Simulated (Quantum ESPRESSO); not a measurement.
# Bands of GaCuSe₂ along high-symmetry lines

GaCuSe₂ in the tetragonal space group I4̄2d, with a = 5.619 Å and c = 11.026 Å. The bands below were taken from a PBE calculation by Quantum ESPRESSO (a plane-wave cutoff of 544 eV and 8 × 8 × 8 k-points). Zero is the top of the valence band.

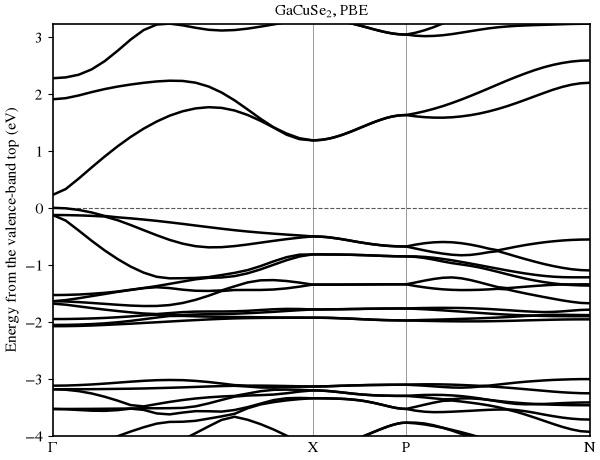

Both band edges lie at Γ on this path. The gap is 0.23 eV and direct on this path, to within 0.01 eV. The top valence bands (10 of them) reach down to −2.1 eV. PBE as a rule gives too small a gap, so the measured one is probably larger. Spin–orbit coupling isn't included.

Wall times in the study that this comes from, which may hold more runs than are used here (Quantum ESPRESSO's pw.x, PBE, GaCuSe2, 8 atoms, cutoff 544.2 eV), all on 4 MPI ranks of AMD EPYC 9R14 (Zen 4), shared host:

| run | k-mesh | wall time |
| --- | --- | --- |
| SCF | 8×8×8 | 1.8 min |
| bands at fixed density | – | 2.2 min |

Each time is that of one step. Some steps read the files of earlier runs, which need not all be listed here.

[This study's Quantum ESPRESSO runs used version 7.5.]
